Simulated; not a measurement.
# Electron bands of WS₂ by PBEsol, PBE and r²SCAN

Tungstenite (WS₂) (space group P6₃/mmc, No. 194); a = 3.180 Å and c = 12.500 Å. The same cell and path were run with PBEsol, PBE and r²SCAN. Each set has its zero at its own valence-band top.

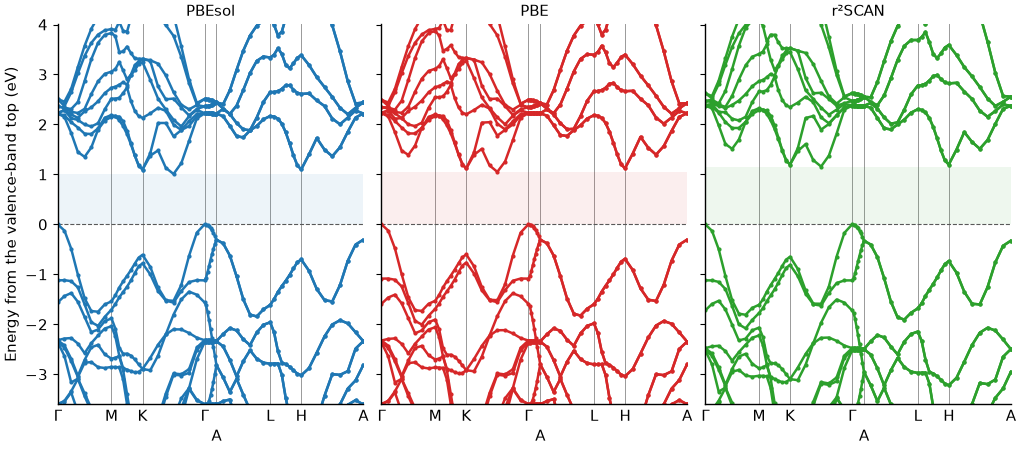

| functional | gap on the path (eV) | smallest vertical gap (eV) | valence top | conduction bottom |
| --- | --- | --- | --- | --- |
| PBEsol | 1.01 | 1.71 | Γ | between Γ and K (about 50 % of the way from Γ) |
| PBE | 1.05 | 1.72 | Γ | between Γ and K (about 50 % of the way from Γ) |
| r²SCAN | 1.16 | 1.85 | Γ | between Γ and K (about 50 % of the way from Γ) |

r²SCAN gives the widest gap on this path, 1.16 eV, and PBEsol the narrowest, 1.01 eV: 0.15 eV apart. Both band edges stay at the same points. The run leaves out spin–orbit coupling, which for W splits and shifts bands noticeably.

Unless a measurement is named, the values are calculated.

Measured cost of the runs behind these results (SCF, dense-mesh levels and bands, from a saved state, WS2, 6 atoms, k-mesh 12×12×4, dense mesh 18×18×4), all on 4 threads of AMD EPYC 9R45 (Zen 5), shared host:

| level | cutoff | wall time |
| --- | --- | --- |
| PBEsol | 420 eV | 3.1 s |
| r2SCAN | 500 eV | 5.6 s |
| PBE | 420 eV | 3 s |

Each time is that of one step. Some steps read the files of earlier runs, which need not all be listed here.
